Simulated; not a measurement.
# LaRhGe₃ seen along its three axes

LaRhGe₃ (space group I4mm, No. 107); a = 4.368 Å and c = 9.927 Å. The picture shows the structure after relaxing cell and atoms with LDA.

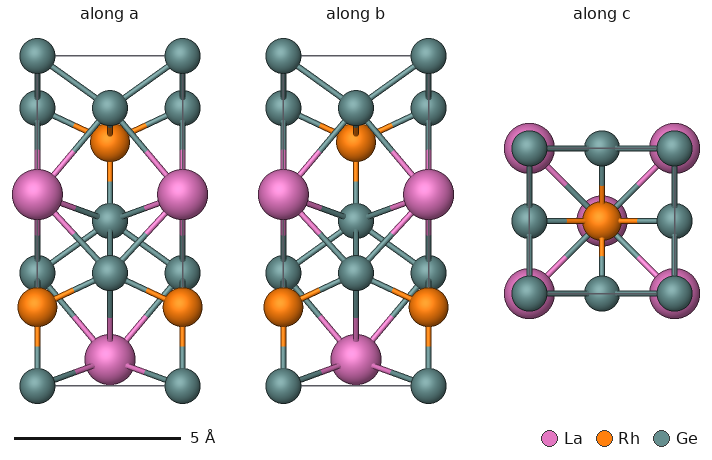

Down c the outline of the cell is a square, 4.37 Å on a side. The other two views show the cell's height c = 9.93 Å.

Atoms that lie behind one another merge in such a view: the 27 balls drawn show at 17 places down a, 17 places down b and 9 places down c.

Cost of the run (cell relaxation, LDA, LaGe3Rh, 5 atoms, k-mesh 10×10×10, cutoff 420 eV): 85 s of wall time on 4 threads of Arm Neoverse V1, shared host.
